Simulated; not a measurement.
# Neighbours in BiPt, shell by shell

BiPt in the hexagonal space group P6₃/mmc, a = 4.330 Å and c = 5.448 Å. The picture shows the structure after relaxing cell and atoms with LDA.

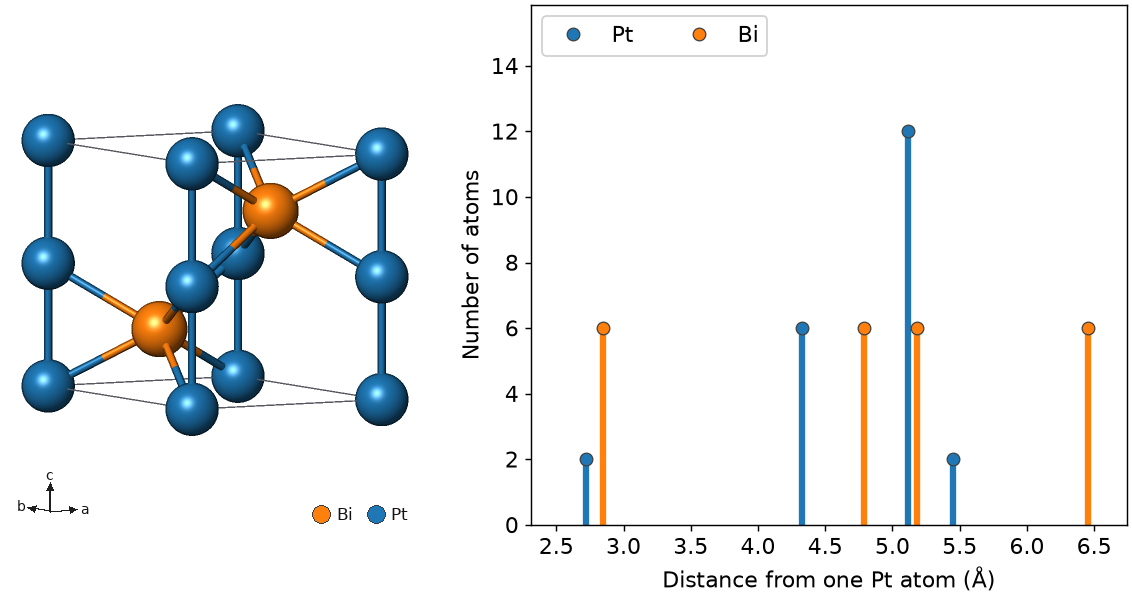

Counting outward from one Pt, the atoms come in shells: 2 Pt at 2.72 Å, 6 Bi at 2.85 Å, 6 Pt at 4.33 Å and 6 Bi at 4.79 Å. A pair distribution function has its peaks at these distances, each broadened by the atoms' motion. The nearest atoms are Pt themselves.

| distance (Å) | element | atoms |
| --- | --- | --- |
| 2.724 | Pt | 2 |
| 2.847 | Bi | 6 |
| 4.330 | Pt | 6 |
| 4.790 | Bi | 6 |
| 5.115 | Pt | 12 |
| 5.182 | Bi | 6 |
| 5.448 | Pt | 2 |
| 6.457 | Bi | 6 |

Measured cost: 12 s on 4 threads of Arm Neoverse V1, shared host (cell relaxation, LDA, BiPt, 4 atoms, k-mesh 9×9×6, cutoff 420 eV).
